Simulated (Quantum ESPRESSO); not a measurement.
# Atomic motion in the optical modes of BaO

BaO (space group P6₃/mmc, No. 194), with a = 3.720 Å and c = 6.489 Å. The arrows show how the atoms move in two of the vibrations at the zone centre; half a period later all arrows turn round. Modes computed with LDA in Quantum ESPRESSO, at the computed lattice constants.

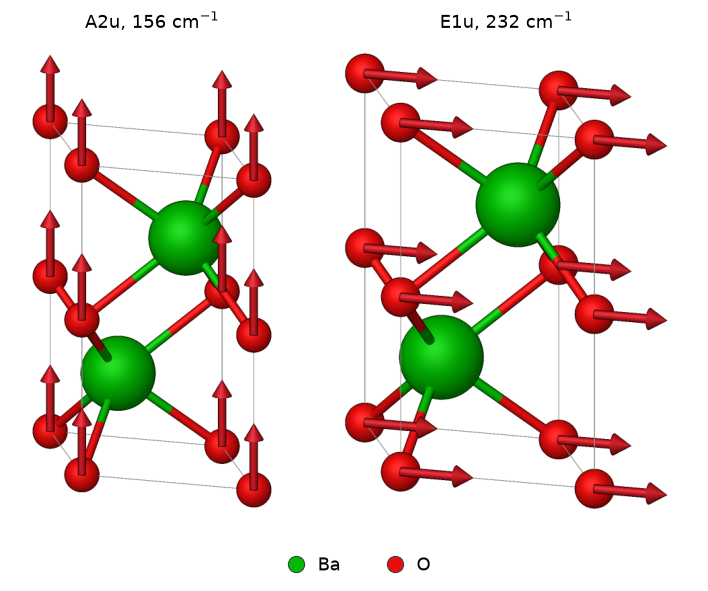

The A2u mode at 156 cm⁻¹: O has 90 % of the kinetic energy. The E1u mode at 232 cm⁻¹ is twofold, so the motion can also point elsewhere; in it O has 90 % of the kinetic energy. It absorbs infrared light. The electric field that a polar vibration sets up near the zone centre splits off a longitudinal mode at a higher frequency, which isn't drawn here.

This is not the usual form of BaO, which has the space group Fm3̄m.

Wall times in the study that this comes from, which may hold more runs than are used here (LDA, BaO, 4 atoms, k-mesh 9×9×6, cutoff 84 Ry), on shared hosts:

| program | run | hardware | wall time |
| --- | --- | --- | --- |
| Quantum ESPRESSO's pw.x | SCF | 16 MPI ranks of Arm Neoverse V2 | 17 s |
| Quantum ESPRESSO's ph.x | phonons by linear response | 16 MPI ranks of Arm Neoverse V2 | 14 min |
| Quantum ESPRESSO's dynmat.x | zone-centre modes, IR and Raman | 1 thread of Arm Neoverse V2 | 0.47 s |

Each time is that of one step. Some steps read the files of earlier runs, which need not all be listed here.

[This study's Quantum ESPRESSO runs used a patched development version (8.0dev).]
